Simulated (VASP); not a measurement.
# Electronic density of states of La₂O₃

La₂O₃ in the trigonal space group P3̄m1, a = 3.928 Å and c = 6.096 Å. A rev-vdW-DF2 calculation by VASP (10 × 10 × 6 k-points). The cell was relaxed with rev-vdW-DF2. Zero is the top of the valence band.

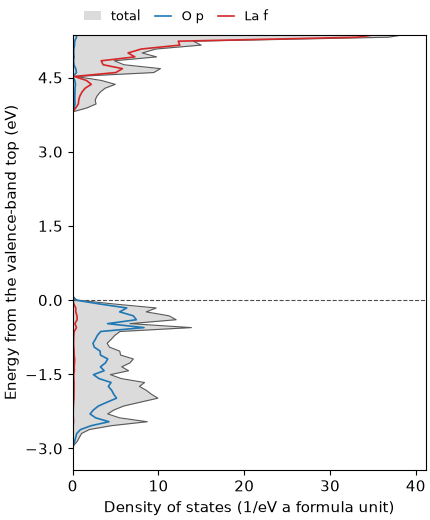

## Exercises

1. How wide is the gap?
2. Which orbitals make up the uppermost eV of the valence band?
3. What makes up the first eV above the gap?

## Answers

1. 3.83 eV on this mesh, 3.80 eV along a band path.
2. Mostly O p (about 60 %).
3. Mainly La f (about 45 %).

Gaps from rev-vdW-DF2 tend to fall short of measured ones. The curves by orbital and the shares of the total count only what lies inside spheres round the atoms; the rest lies between them. rev-vdW-DF2 puts the empty La 4f states too low; in reality La 5d states lie below them.

Measured cost: 2.6 min on 4 MPI ranks of Intel Xeon Platinum 8559C (Emerald Rapids), shared host (VASP, SCF and DOS, rev-vdW-DF2, La2O3, 5 atoms, k-mesh 10×10×6, cutoff 520 eV).
